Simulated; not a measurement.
# Band structure of MgI₂

A single layer of MgI₂ with a hexagonal cell, 3.4 Å from its lowest to its highest nuclei, a = 4.133 Å in the plane. The plot shows bands taken from a PBE calculation by the program (a plane-wave cutoff of 420 eV and 6 × 6 × 1 k-points). Dots are the computed points. Zero is the top of the valence band.

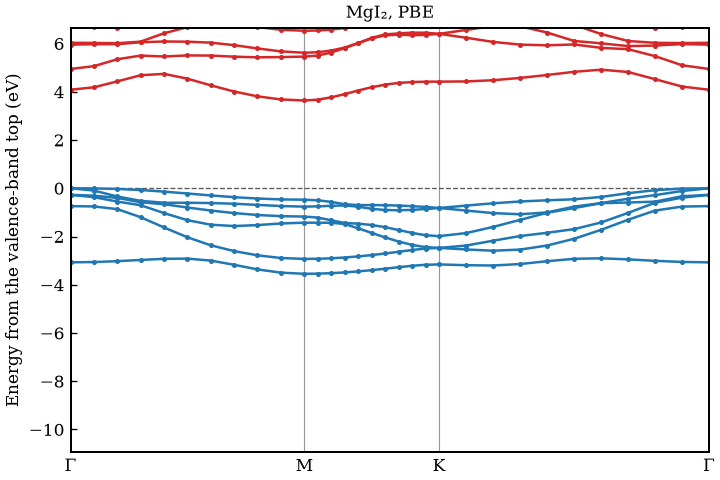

On the lines shown, the highest filled state is at Γ, the lowest empty one at M. The gap between them is 3.64 eV and indirect; the smallest vertical gap is 4.09 eV, at Γ. The top valence bands (6 of them) reach down to −3.5 eV. Gaps from PBE tend to fall short of measured ones, often by a third or more. Spin–orbit coupling is left out.

| point | highest filled (eV) | lowest empty (eV) | difference (eV) |
| --- | --- | --- | --- |
| Γ | 0.00 | 4.09 | 4.09 |
| M | −0.47 | 3.64 | 4.11 |
| K | −0.82 | 4.42 | 5.24 |

Measured cost: 7 s on 1 × NVIDIA H100 80GB HBM3 (shared by up to 6 runs) with 3 threads of AMD EPYC 7R13 (Zen 3), shared host (SCF and bands, PBE, MgI2, 3 atoms, k-mesh 6×6×1, cutoff 420 eV).
